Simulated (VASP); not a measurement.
# Atomic motion in the optical modes of WS₂

Tungstenite (WS₂), hexagonal, space group P6₃/mmc (No. 194); a = 3.142 Å and c = 12.663 Å. Drawn is one of the zone-centre modes. The arrows give direction and relative size of each atom's displacement. Modes computed with PBEsol in VASP, at the computed lattice constants.

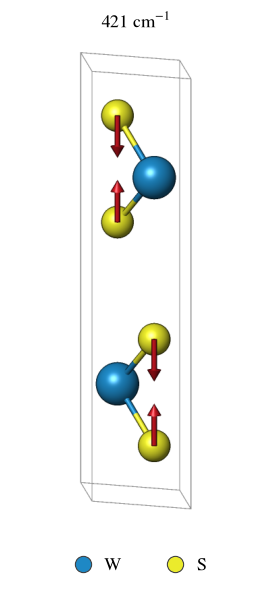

The mode at 421 cm⁻¹: only S atoms move. It absorbs no infrared light.

Its layers are held together partly by dispersion forces, which PBEsol leaves out, so spacings and soft modes between them are uncertain.

Run time: 5.4 min on 8 MPI ranks of Intel Xeon 6975P-C (Granite Rapids), shared host (VASP, DFPT phonons and dielectric response, PBEsol, WS2, 6 atoms, k-mesh 12×12×4, cutoff 500 eV).
